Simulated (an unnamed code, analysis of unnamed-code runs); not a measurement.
**Charge state 0 of V_N in GaN (F-43m)**

One charge state (0) of a vacancy in GaN (F-43m), run in a cell of 54 host atoms with 1 N taken out.

Program: the unnamed code. Level of theory: plane-wave PAW DFT, PBE; relaxation and single points of a defect supercell. Results are calculated unless marked as measured.

### Step 1. The starting structure

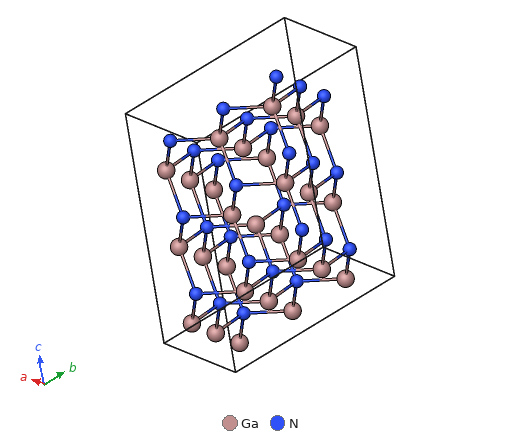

Start, viewed slightly off an axis; gallium pink, nitrogen blue.

The cell holds 53 atoms: 27 Ga and 26 N. Cell: a = 9.650 Å, b = 9.650 Å, c = 9.650 Å, α = 60.0°, β = 60.0°, γ = 60.0°. It derives from GaN (space group F-43m). Nearest the centre at fractional (0.417, 0.417, 0.417): Ga32 at 1.97 Å, Ga44 at 1.97 Å, Ga28 at 1.97 Å, Ga27 at 1.97 Å, N45 at 3.22 Å, N33 at 3.22 Å, N39 at 3.22 Å, N43 at 3.22 Å.

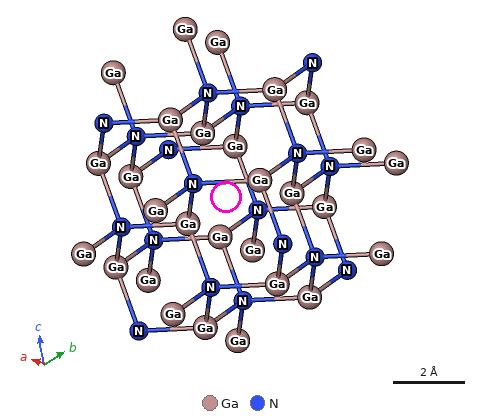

The atoms within 5 Å of the centre. A ring marks the centre wherever it is empty.

As a file:

```xyz
53
Lattice="0.0000 6.8233 6.8233 6.8233 0.0000 6.8233 6.8233 6.8233 0.0000" Properties=species:S:1:pos:R:3 pbc="T T T"
Ga    0.0000    0.0000    0.0000
N     1.1372    1.1372    1.1372
Ga    2.2744    2.2744    0.0000
N     3.4116    3.4116    1.1372
Ga    4.5488    4.5488    0.0000
N     5.6861    5.6861    1.1372
Ga    2.2744    0.0000    2.2744
N     3.4116    1.1372    3.4116
Ga    4.5488    2.2744    2.2744
N     5.6861    3.4116    3.4116
Ga    6.8233    4.5488    2.2744
N     7.9605    5.6861    3.4116
Ga    4.5488    0.0000    4.5488
N     5.6861    1.1372    5.6861
Ga    6.8233    2.2744    4.5488
N     7.9605    3.4116    5.6861
Ga    9.0977    4.5488    4.5488
N    10.2349    5.6861    5.6861
Ga    0.0000    2.2744    2.2744
N     1.1372    3.4116    3.4116
Ga    2.2744    4.5488    2.2744
N     3.4116    5.6861    3.4116
Ga    4.5488    6.8233    2.2744
N     5.6861    7.9605    3.4116
Ga    2.2744    2.2744    4.5488
N     3.4116    3.4116    5.6861
Ga    4.5488    4.5488    4.5488
Ga    6.8233    6.8233    4.5488
N     7.9605    7.9605    5.6861
Ga    4.5488    2.2744    6.8233
N     5.6861    3.4116    7.9605
Ga    6.8233    4.5488    6.8233
N     7.9605    5.6861    7.9605
Ga    9.0977    6.8233    6.8233
N    10.2349    7.9605    7.9605
Ga    0.0000    4.5488    4.5488
N     1.1372    5.6861    5.6861
Ga    2.2744    6.8233    4.5488
N     3.4116    7.9605    5.6861
Ga    4.5488    9.0977    4.5488
N     5.6861   10.2349    5.6861
Ga    2.2744    4.5488    6.8233
N     3.4116    5.6861    7.9605
Ga    4.5488    6.8233    6.8233
N     5.6861    7.9605    7.9605
Ga    6.8233    9.0977    6.8233
N     7.9605   10.2349    7.9605
Ga    4.5488    4.5488    9.0977
N     5.6861    5.6861   10.2349
Ga    6.8233    6.8233    9.0977
N     7.9605    7.9605   10.2349
Ga    9.0977    9.0977    9.0977
N    10.2349   10.2349   10.2349
```

The host's dielectric constants go in as inputs: 6.00 for the electrons alone, 10.56 with the ions, computed on the host (DFPT, PBEsol, on the r2SCAN cell), and a cell off the functional's own equilibrium shifts the ionic part.

The cell's shortest repeat is 9.6 Å.

Spin is on, and the cell's moment is fixed at 1 μB.

### Step 2. Relaxing the atoms, PBE

Each atom starts 0.05 Å or so off its site in a random direction: a symmetric start keeps its symmetry, and would miss off-centre moves and Jahn–Teller distortions. Forces are taken at the zone centre alone. The electron count is odd, so at least one spin is unpaired; this run locks the moment at 1 μB.

q0_M1.relax_smeared/input.yaml

```yaml
crystal:
  lattice:
    - [0.0, 6.82326035, 6.82326035]
    - [6.82326035, 0.0, 6.82326035]
    - [6.82326035, 6.82326035, 0.0]
  atoms:
    - { symbol: Ga, position: [0.0, 0.0, 0.0] }
    - { symbol: "N", position: [0.08333333, 0.08333333, 0.08333333] }
    - { symbol: Ga, position: [0.0, 0.0, 0.33333333] }
    - { symbol: "N", position: [0.08333333, 0.08333333, 0.41666667] }
    - { symbol: Ga, position: [0.0, 0.0, 0.66666667] }
    - { symbol: "N", position: [0.08333333, 0.08333333, 0.75] }
    - { symbol: Ga, position: [0.0, 0.33333333, 0.0] }
    - { symbol: "N", position: [0.08333333, 0.41666667, 0.08333333] }
    - { symbol: Ga, position: [0.0, 0.33333333, 0.33333333] }
    - { symbol: "N", position: [0.08333333, 0.41666667, 0.41666667] }
    - { symbol: Ga, position: [0.0, 0.33333333, 0.66666667] }
    - { symbol: "N", position: [0.08333333, 0.41666667, 0.75] }
    - { symbol: Ga, position: [0.0, 0.66666667, 0.0] }
    - { symbol: "N", position: [0.08333333, 0.75, 0.08333333] }
    - { symbol: Ga, position: [0.0, 0.66666667, 0.33333333] }
    - { symbol: "N", position: [0.08333333, 0.75, 0.41666667] }
    - { symbol: Ga, position: [0.0, 0.66666667, 0.66666667] }
    - { symbol: "N", position: [0.08333333, 0.75, 0.75] }
    - { symbol: Ga, position: [0.33333333, 0.0, 0.0] }
    - { symbol: "N", position: [0.41666667, 0.08333333, 0.08333333] }
    - { symbol: Ga, position: [0.33333333, 0.0, 0.33333333] }
    - { symbol: "N", position: [0.41666667, 0.08333333, 0.41666667] }
    - { symbol: Ga, position: [0.33333333, 0.0, 0.66666667] }
    - { symbol: "N", position: [0.41666667, 0.08333333, 0.75] }
    - { symbol: Ga, position: [0.33333333, 0.33333333, 0.0] }
    - { symbol: "N", position: [0.41666667, 0.41666667, 0.08333333] }
    - { symbol: Ga, position: [0.33333333, 0.33333333, 0.33333333] }
    - { symbol: Ga, position: [0.33333333, 0.33333333, 0.66666667] }
    - { symbol: "N", position: [0.41666667, 0.41666667, 0.75] }
    - { symbol: Ga, position: [0.33333333, 0.66666667, 0.0] }
    - { symbol: "N", position: [0.41666667, 0.75, 0.08333333] }
    - { symbol: Ga, position: [0.33333333, 0.66666667, 0.33333333] }
    - { symbol: "N", position: [0.41666667, 0.75, 0.41666667] }
    - { symbol: Ga, position: [0.33333333, 0.66666667, 0.66666667] }
    - { symbol: "N", position: [0.41666667, 0.75, 0.75] }
    - { symbol: Ga, position: [0.66666667, 0.0, 0.0] }
    - { symbol: "N", position: [0.75, 0.08333333, 0.08333333] }
    - { symbol: Ga, position: [0.66666667, 0.0, 0.33333333] }
    - { symbol: "N", position: [0.75, 0.08333333, 0.41666667] }
    - { symbol: Ga, position: [0.66666667, 0.0, 0.66666667] }
    - { symbol: "N", position: [0.75, 0.08333333, 0.75] }
    - { symbol: Ga, position: [0.66666667, 0.33333333, 0.0] }
    - { symbol: "N", position: [0.75, 0.41666667, 0.08333333] }
    - { symbol: Ga, position: [0.66666667, 0.33333333, 0.33333333] }
    - { symbol: "N", position: [0.75, 0.41666667, 0.41666667] }
    - { symbol: Ga, position: [0.66666667, 0.33333333, 0.66666667] }
    - { symbol: "N", position: [0.75, 0.41666667, 0.75] }
    - { symbol: Ga, position: [0.66666667, 0.66666667, 0.0] }
    - { symbol: "N", position: [0.75, 0.75, 0.08333333] }
    - { symbol: Ga, position: [0.66666667, 0.66666667, 0.33333333] }
    - { symbol: "N", position: [0.75, 0.75, 0.41666667] }
    - { symbol: Ga, position: [0.66666667, 0.66666667, 0.66666667] }
    - { symbol: "N", position: [0.75, 0.75, 0.75] }
  host:
    repeats: [3, 3, 3]
    atoms:
      - { symbol: Ga, position: [0.0, 0.0, 0.0] }
      - { symbol: "N", position: [0.25, 0.25, 0.25] }
basis:
  ecutwfc: 420
  xc_grid: 2
hamiltonian:
  xc: pbe
  pseudopotentials: { kind: paw, paw: { folder: soft_1 } }
kpoints:
  mp_grid: { grid: [1, 1, 1] }
magnetization:
  spin_polarized: true
  initial_magnetization: 1
  spin_locking: { lock_magnetization: hard }
scf:
  occupations: { method: fermi_dirac, width: 0.01 }
  max_iter: 60
output:
  forces: true
  charged_corrections:
    epsilon: 6.0
    static_epsilon: 10.56
    defect_position: [0.416667, 0.416667, 0.416667]
relax:
  f_tol: 0.01
  max_steps: 80
  random_displacement: { amplitude: 0.05, seed: 997 }
checkpoint:
  write: "../q0_M1.relax_smeared.run"
  compress: false
  write_wavefunctions: true
  write_every: 100000
```

Run with:

```sh
$ dft run input.yaml --threads 4 --pin off --max-ram 11304MiB --backend cpu --events-out ev --progress --plain --runs-dir out
```

Numbers of over 12 decimals in the logs are rounded to 6 here.

What it wrote:

```text
[... repeated set-up lines and file paths are left out, and long positions are rounded to six places ...]
Engine: dft, aarch64-unknown-linux-gnu
Pseudopotentials: kind: paw
Pseudopotential: Ga, paw, valence charge 13, recommended cutoff 420 eV (normal), soft_1/Ga.paw
Pseudopotential: N, paw, valence charge 5, recommended cutoff 420 eV (normal), soft_1/N.paw
Functional definition: PBE
  parameter kappa = 0.804
  parameter beta = 0.066725
  exchange = pbe_x(kappa = kappa, mu = beta*pi^2/3)
  correlation = pbe_c(beta = beta)
Crystal: 53 atoms, lattice volume = 635.339 Å³
Basis set: ecut = 420 eV, 12387 PW (Γ), exchange–correlation on 144×144×144 points (8 copies of the dense FFT grid, shifted against one another)
Bands: 294, of which v1, the nominal top of the filled ones, is band 241 counted from 1 (240 counted from 0)
Symmetry: 1 space group operations
k-points: 1
Non-local potential: Ga, projectors of the file, l = 0: 2, l = 1: 2, l = 2: 3, l = 3: 1
Non-local potential: N, projectors of the file, l = 0: 2, l = 1: 2, l = 2: 1
PAW form: soft (Blöchl's): semilocal exchange-correlation on the pseudo side does not see the compensation charge
PAW one-centre angular grid: Ga, 590 points (default); XC on 64 Gauss nodes
PAW one-centre angular grid: N, 110 points (default); XC on 64 Gauss nodes
Initial density: superposition of atomic densities (chi_scale 0.1, normalization cell, long waves kept (reshape's long-wave potential 0.23 eV rms))
Starting moments: Σ|m| = 1 μB on 53 of 53 sites
Initial wavefunctions: pseudopotential atomic-orbital guess
Functional: x = pbe(κ = 0.804, μ = 0.219515), c = pbe(β = 0.066725)
SCF iter   1: F=—  HF=-112157.879621 eV  |F-HF|=—  |Δ(HF+E_count)|=         —  Δρ=5.61e-2 (↑5.35e-2 ↓5.61e-2)  dr2=6.88e1  dr2_m=2.98e-2  M=1.000 μB ∫|m|=1.063 μB  β_m=0.30  ethr=3.10e-3  ⟨swp⟩=6.0  Hψ=1936  notcnv=0  defer=4
preconditioner: auto → Resta (q_TF=auto, 2.605 Å⁻¹)  ε∞=4.9  [insulator: Δε(μ)=0.911 eV  Ē_g=16.422 eV  σ=0.010 eV  W_gap=1.00  n_scr=180 (ndim 8)  ℏωp=32.3 eV  f_vac=0.000  D(μ)=0.00/eV (n_scr^D=0)  ε∞_Penn≈4.9]
spin=Collinear: Resta preconditioning applied to the charge; magnetization (m = ρ↑ − ρ↓) channel mixes plain (no charge-response kernel on spin).
SCF iter   2: F=—  HF=-112144.299199 eV  |F-HF|=—  |Δ(HF+E_count)|=    1.36e1  Δρ=3.38e-2 (↑3.16e-2 ↓3.38e-2)  dr2=2.11e1  dr2_m=1.51e-2  M=1.000 μB ∫|m|=1.073 μB  β_m=0.48  ethr=3.10e-3  ⟨swp⟩=2.0  Hψ=807  notcnv=0  defer=97
SCF iter   3: F=—  HF=-112139.417559 eV  |F-HF|=—  |Δ(HF+E_count)|=    4.88e0  Δρ=1.14e-2 (↑1.07e-2 ↓1.14e-2)  dr2=1.89e0  dr2_m=1.48e-3  M=1.000 μB ∫|m|=1.101 μB  β_m=0.69  ethr=3.10e-3  ⟨swp⟩=3.0  Hψ=978  notcnv=0  defer=97
SCF iter   4: F=—  HF=-112139.190077 eV  |F-HF|=—  |Δ(HF+E_count)|=   2.27e-1  Δρ=1.83e-3 (↑1.83e-3 ↓1.81e-3)  dr2=9.55e-2  dr2_m=4.74e-5  M=1.000 μB ∫|m|=1.134 μB  β_m=0.66  ethr=3.92e-4  ⟨swp⟩=3.0  Hψ=1166  notcnv=0  defer=98
SCF iter   5: F=—  HF=-112139.183479 eV  |F-HF|=—  |Δ(HF+E_count)|=   6.60e-3  Δρ=1.40e-3 (↑1.40e-3 ↓1.40e-3)  dr2=3.07e-2  dr2_m=2.01e-5  M=1.000 μB ∫|m|=1.136 μB  β_m=0.83  ethr=1.99e-5  ⟨swp⟩=2.0  Hψ=978  notcnv=0  defer=98
SCF iter   6: F=—  HF=-112139.206681 eV  |F-HF|=—  |Δ(HF+E_count)|=   2.32e-2  Δρ=2.87e-4 (↑2.84e-4 ↓2.87e-4)  dr2=1.95e-3  dr2_m=2.40e-6  M=1.000 μB ∫|m|=1.137 μB  β_m=0.90  ethr=6.38e-6  ⟨swp⟩=2.5  Hψ=982  notcnv=0  defer=98
SCF iter   7: F=—  HF=-112139.208868 eV  |F-HF|=—  |Δ(HF+E_count)|=   2.19e-3  Δρ=1.29e-4 (↑1.29e-4 ↓1.28e-4)  dr2=4.13e-4  dr2_m=3.24e-7  M=1.000 μB ∫|m|=1.138 μB  β_m=0.79  ethr=4.05e-7  ⟨swp⟩=2.0  Hψ=1028  notcnv=0  defer=98
SCF iter   8: F=—  HF=-112139.208847 eV  |F-HF|=—  |Δ(HF+E_count)|=   2.11e-5  Δρ=4.17e-5 (↑4.17e-5 ↓3.98e-5)  dr2=3.36e-5  dr2_m=1.91e-7  M=1.000 μB ∫|m|=1.138 μB  β_m=0.83  ethr=8.58e-8  ⟨swp⟩=2.0  Hψ=971  notcnv=0  defer=98
SCF iter   9: F=—  HF=-112139.208872 eV  |F-HF|=—  |Δ(HF+E_count)|=   2.50e-5  Δρ=1.29e-5 (↑1.29e-5 ↓1.21e-5)  dr2=3.88e-6  dr2_m=1.54e-8  M=1.000 μB ∫|m|=1.138 μB  β_m=0.81  ethr=6.98e-9  ⟨swp⟩=2.0  Hψ=971  notcnv=0  defer=98
SCF iter  10: F=-112139.208873 eV  HF=-112139.208874 eV  |F-HF|=5.28e-7  |Δ(HF+E_count)|=   1.71e-6  Δρ=5.53e-6 (↑5.53e-6 ↓5.47e-6)  dr2=7.38e-7  dr2_m=1.63e-9  M=1.000 μB ∫|m|=1.138 μB  ethr=5.20e-10  ⟨swp⟩=4.0  Hψ=1579  notcnv=0
SCF 1 converged in 10 iterations: F = -112139.208873 eV  dr2 = 7.38e-7
  greatest PAW one-centre occupation: 0.995 electrons in one spin orbital (limit 2), on the Ga atom at site 37 (counted from 0), in its partial waves of l = 2
relax step   1: F+E_penalty+E_count = -112139.20887319 eV  Δ(F+E_penalty+E_count) = +0.000e0 eV  max|allowed force component| = 1.470e0 eV/Å  Δτ_max = 0.0000 Å  (10 SCF iters, dr2 threshold 2.50e-6 eV, accepted)
[... the SCF cycles and remarks between the steps are left out from here to the last step ...]
relax step   2: F+E_penalty+E_count = -112140.18441548 eV  Δ(F+E_penalty+E_count) = -9.755e-1 eV  max|allowed force component| = 7.169e-1 eV/Å  Δτ_max = 0.1027 Å  (6 SCF iters, dr2 threshold 1.00e-4 eV, accepted)
relax step   3: F+E_penalty+E_count = -112140.52245591 eV  Δ(F+E_penalty+E_count) = -3.380e-1 eV  max|allowed force component| = 2.907e-2 eV/Å  Δτ_max = 0.0409 Å  (6 SCF iters, dr2 threshold 3.21e-5 eV, accepted)
relax step   4: F+E_penalty+E_count = -112140.52245875 eV  Δ(F+E_penalty+E_count) = -2.841e-6 eV  max|allowed force component| = 2.901e-2 eV/Å  Δτ_max = 0.0000 Å  (4 SCF iters, accepted)
SCF iter   1: F=—  HF=-112140.523075 eV  |F-HF|=—  |Δ(HF+E_count)|=         —  Δρ=3.69e-4 (↑3.34e-4 ↓3.69e-4)  dr2=1.27e-3  dr2_m=2.85e-6  M=1.000 μB ∫|m|=1.139 μB  β_m=0.30  ethr=3.05e-6  ⟨swp⟩=5.0  Hψ=1650  notcnv=0  defer=94
SCF iter   2: F=—  HF=-112140.522863 eV  |F-HF|=—  |Δ(HF+E_count)|=   2.11e-4  Δρ=2.54e-4 (↑2.30e-4 ↓2.54e-4)  dr2=5.87e-4  dr2_m=1.43e-6  M=1.000 μB ∫|m|=1.139 μB  β_m=0.61  ethr=2.63e-7  ⟨swp⟩=2.0  Hψ=1108  notcnv=0  defer=94
SCF iter   3: F=—  HF=-112140.522744 eV  |F-HF|=—  |Δ(HF+E_count)|=   1.20e-4  Δρ=2.46e-5 (↑2.42e-5 ↓2.46e-5)  dr2=1.26e-5  dr2_m=1.55e-8  M=1.000 μB ∫|m|=1.139 μB  β_m=0.66  ethr=1.22e-7  ⟨swp⟩=2.0  Hψ=978  notcnv=0  defer=94
SCF iter   4: F=—  HF=-112140.523137 eV  |F-HF|=—  |Δ(HF+E_count)|=   3.93e-4  Δρ=1.15e-5 (↑1.14e-5 ↓1.15e-5)  dr2=3.67e-6  dr2_m=3.28e-9  M=1.000 μB ∫|m|=1.139 μB  β_m=0.79  ethr=2.62e-9  ⟨swp⟩=2.0  Hψ=975  notcnv=0  defer=94
SCF iter   5: F=—  HF=-112140.523137 eV  |F-HF|=—  |Δ(HF+E_count)|=   6.16e-7  Δρ=2.58e-6 (↑2.54e-6 ↓2.58e-6)  dr2=1.76e-7  dr2_m=1.49e-10  M=1.000 μB ∫|m|=1.139 μB  β_m=0.81  ethr=7.62e-10  ⟨swp⟩=2.0  Hψ=963  notcnv=0  defer=94
SCF iter   6: F=-112140.523137 eV  HF=-112140.523137 eV  |F-HF|=4.12e-8  |Δ(HF+E_count)|=   2.73e-8  Δρ=1.53e-6 (↑1.53e-6 ↓1.50e-6)  dr2=5.59e-8  dr2_m=3.25e-11  M=1.000 μB ∫|m|=1.139 μB  ethr=2.08e-11  ⟨swp⟩=4.0  Hψ=1844  notcnv=0
SCF 5 converged in 6 iterations: F = -112140.523137 eV  dr2 = 5.59e-8
relax step   5: F+E_penalty+E_count = -112140.52313745 eV  Δ(F+E_penalty+E_count) = -6.787e-4 eV  max|allowed force component| = 1.152e-3 eV/Å  Δτ_max = 0.0120 Å  (6 SCF iters, accepted)
NSCF: frozen V_eff on 1 k-points
the band table was solved once a step of the walk had ended and its energy, with any forces and stress, was formed, with the checks that follow a solve (2234 applications of the Hamiltonian). They found nothing against the state; [...]
SCF converged after 6 iterations
Stability checked in part: among states of this total moment the steps that led to this state did not find it unstable. No probe was made; neither looks for a lower state of another moment (fixed_total_moment; see scf.lower_state_search)
Magnetization: 1.0000 μB (241.0000 up, 240.0000 down)
Absolute magnetization: 1.0731 μB (∫|ρ↑−ρ↓|, with the PAW one-centre terms)
Spin contamination: 0.0004 ħ² per cell (⟨S²⟩ above its minimum at these occupations)
Per-site moments (μB) at R_I (Å): [(0.00542656, 0.811963), (0.014273, 0.809548), (0.00164059, 0.809556), [... 50 left out ...]
Free energy (F): -112140.523137 eV
Harris-Foulkes:  -112140.523137 eV  (|F-HF|=4.12e-8)
Internal energy: -112140.523137 eV  (E = F + TS)
E sigma→0 (E₀):  -112140.523137 eV
Fermi energy:    11.101156 (↑ 11.689549, ↓ 10.162851) eV
--- Per-component energies (eV) ---
  E_band       = -387.247097
  E_kinetic    = 6363.533290
  E_local      = -39118.691673  (includes V_loc(G=0)·N_el)
  E_nonlocal   = -1515.293104
  E_hartree    = 24540.795452
  E_xc         = -3233.069400
  E_vxc        = -3446.402000  (∫ρ·V_xc dr)
  E_paw        = -57234.372823  (= ΣΔE_a)
  E_vpaw       = -11752.004537  (= ΣTr[D̂ρ^β])
  E_aug_tail   = 0.019355  (compensation charges beyond the density's cutoff)
  E_ewald      = -41943.444234
  E_smearing   = -0.000000  (= −TS)
  E_closure    = 0.000000  (closes the sum)
  Σ components = -112140.523137   (vs F -112140.523137, Δ=0.00e0)
--- Forces (eV/Å), atoms counted from 1 ---
  atom   1  Ga    -0.00009087    -0.00004869    -0.00014261
  atom   2  N     -0.00022444    -0.00006171     0.00001477
  [... 9 atoms left out ...]
  atom  12  N      0.00042466    -0.00012822    -0.00054949
  [... 3 atoms left out ...]
  atom  16  N     -0.00004574    -0.00008914     0.00045744
  [... 7 atoms left out ...]
  atom  24  N     -0.00047153    -0.00014222    -0.00003969
  [... 2 atoms left out ...]
  atom  27  Ga    -0.00096911    -0.00020836    -0.00040167
  atom  28  Ga    -0.00040332    -0.00099136     0.00064344
  [... 2 atoms left out ...]
  atom  31  N     -0.00005451    -0.00021088     0.00057361
  atom  32  Ga    -0.00068487     0.00093066    -0.00034404
  [... 6 atoms left out ...]
  atom  39  N     -0.00007410    -0.00053909    -0.00038339
  [... 3 atoms left out ...]
  atom  43  N     -0.00000252     0.00013303    -0.00063155
  atom  44  Ga     0.00095724    -0.00063890     0.00016797
  [... 9 atoms left out ...]
  max |Σ_I F_I| component: 2.37e-5 eV/Å
--- Band table (eV) ---
  k-point 0 ↑: bands = ["-6.5057", "-5.9353", "-5.9353", "-5.9352", [... 286 left out ...] "17.6488", "17.6489", "18.5022", "18.5453"]
  k-point 0 ↓: bands = ["-6.4827", "-5.9222", "-5.9221", "-5.9221", [... 286 left out ...] "17.7173", "17.7174", "18.5528", "18.5880"]
--- Relaxed structure (5 steps of the walk, 5 accepted, 0 SCFs on fresh bases) ---
  F+E_penalty+E_count = -112140.52313745 eV   max|allowed force component| = 1.152e-3 eV/Å
  atoms:
    - { symbol: Ga, position: [-6.405931660678521e-5, 2.272470821341651e-5, 7.601891891367097e-5] }
    - { symbol: N, position: [0.083353, 0.083431, 0.083504] }
    [... 9 atoms left out ...]
    - { symbol: N, position: [0.084015, 0.417046, 0.749425] }
    [... 3 atoms left out ...]
    - { symbol: N, position: [0.084005, 0.749360, 0.417109] }
    [... 7 atoms left out ...]
    - { symbol: N, position: [0.416968, 0.084081, 0.749429] }
    [... 2 atoms left out ...]
    - { symbol: Ga, position: [0.331402, 0.331500, 0.331548] }
    - { symbol: Ga, position: [0.331391, 0.331456, 0.673228] }
    [... 2 atoms left out ...]
    - { symbol: N, position: [0.416971, 0.749359, 0.084146] }
    - { symbol: Ga, position: [0.331382, 0.673158, 0.331522] }
    [... 6 atoms left out ...]
    - { symbol: N, position: [0.749293, 0.084079, 0.417114] }
    [... 3 atoms left out ...]
    - { symbol: N, position: [0.749293, 0.417043, 0.084147] }
    - { symbol: Ga, position: [0.673080, 0.331455, 0.331530] }
    [... 9 atoms left out ...]
```

Elapsed: 49 s, on 4 threads of Arm Neoverse V1, shared host; peak memory 1.5 GiB; 3.2 min of CPU time.

Step by step:

```tsv
step	energy less that of the first step (eV)	largest force component (eV/Å)
1	0.0000	1.4701
2	-0.9755	0.7169
3	-1.3136	0.0291
4	-1.3136	0.0290
5	-1.3143	0.0012
```

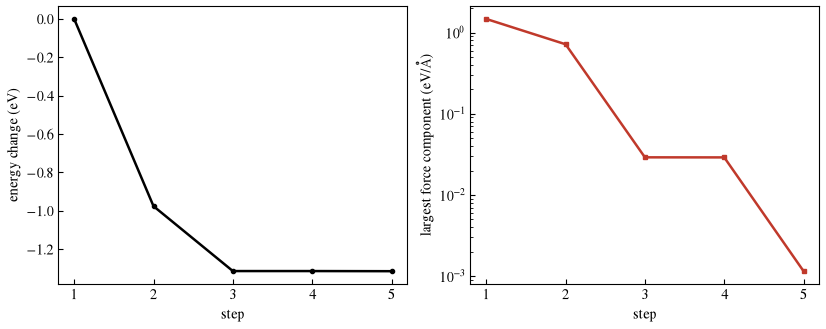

Energy and largest force along the relaxation.

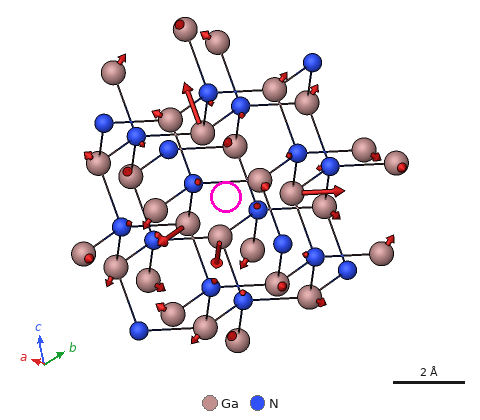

Displacements in the relaxation from the typed sites near the centre, exaggerated, the mean shift taken out; the longest in the cell stands for 0.05 Å. A ring marks the centre wherever it is empty.

The atoms that moved most (Å, from the sites as typed, ahead of the random displacement, the mean shift of all atoms taken out):

```tsv
atom	dx	dy	dz	length
Ga28	0.029	0.029	-0.029	0.050
Ga32	0.029	-0.029	0.028	0.049
Ga44	-0.029	0.029	0.028	0.049
Ga27	-0.028	-0.028	-0.028	0.049
Ga7	0.000	0.014	0.000	0.014
Ga9	-0.014	0.000	0.000	0.014
Ga21	0.000	-0.014	0.000	0.014
Ga19	0.014	0.000	0.000	0.014
```

The largest force component ends at 0.0012 eV/Å, within the tolerance of 0.01 eV/Å. The energy fell by 1.31 eV, counted from the randomly displaced start.

The atoms nearest to the centre after the run:

```tsv
atom	distance (Å)
Ga27	2.013
Ga44	2.020
Ga32	2.021
Ga28	2.021
N26	3.205
N22	3.206
N10	3.206
N43	3.209
N31	3.210
N39	3.210
N24	3.210
N16	3.210
N12	3.210
N45	3.214
N33	3.214
N29	3.214
```

[end of part 1 of 2]

[Logs are printed without paths, hosts, clocks, repeated set-up lines and the standing remarks that a program may print on its own settings, such as how far it seeks lower states.]

[Hosts, paths, dates, database ids (printed as entryN), source tags and the programs' standing remarks are cut or masked in the printed files.]

[A defect's name tells the site on which it was built; relaxed atoms can leave that site.]

[For some hosts the program warned that the k-mesh of the response run may be too coarse for force constants and the static dielectric constant; such warnings are not shown here.]
